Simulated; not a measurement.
Structure data:

```
CELL_PARAMETERS angstrom
4.06000 0.00000 0.00000
0.00000 4.06000 0.00000
0.00000 0.00000 4.06000
ATOMIC_POSITIONS crystal
Ti 0.00000 0.00000 0.00000
Ti 0.00000 0.50000 0.50000
Ti 0.50000 0.00000 0.50000
Ti 0.50000 0.50000 0.00000
```

Question: What crystal do these data define?

Answer: The element is titanium. Its lattice is face-centred cubic, its space group Fm-3m (No. 225). Prototype: face-centred cubic (Cu type). The cell holds four atoms. Each Ti has twelve Ti in a cuboctahedral arrangement at 2.87 Å. The bonds build a three-dimensional framework.

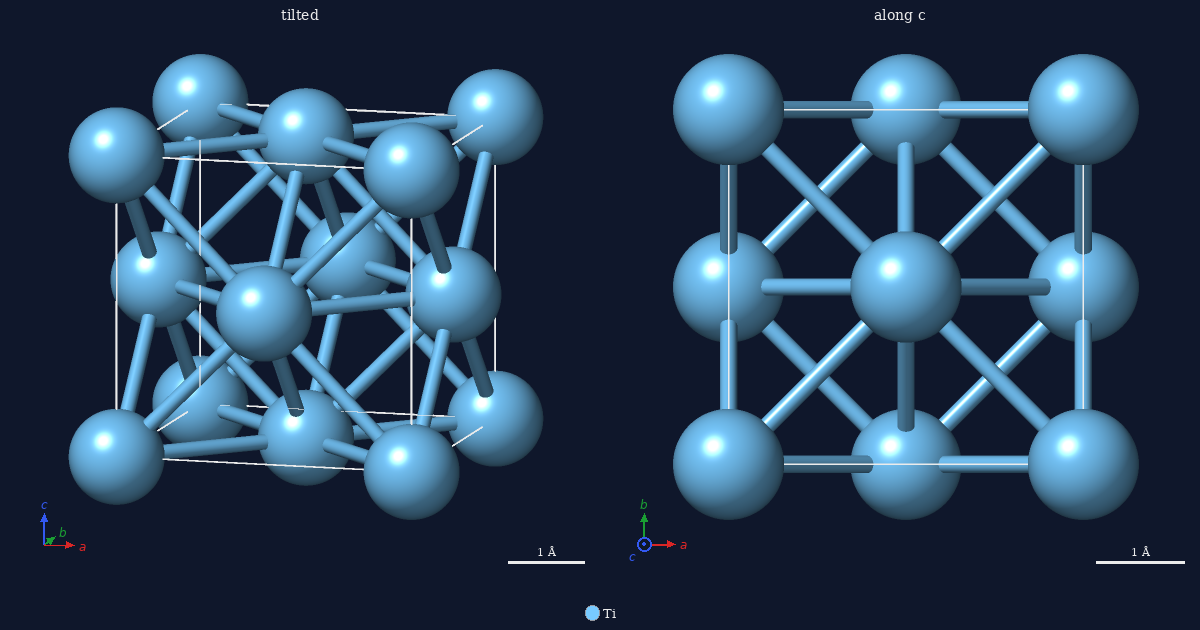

Drawn in the ball-and-stick manner and seen slightly off an axis and along the c axis. The frame is the conventional unit cell; atoms at its boundary are shown with their periodic copies. Colours: titanium blue.

It goes back to a structure as deposited in the Crystallography Open Database. Earlier steps of the study may have refined or changed the cell and positions. It was the input of a calculation with the program.

At this level of theory the cell isn't at rest (compressed, at 5 GPa), so its distances can differ from those at equilibrium, the more so the softer the solid.

The r2SCAN single point behind this took 1.1 s of wall time on one thread (processor not recorded). The program was a development build.
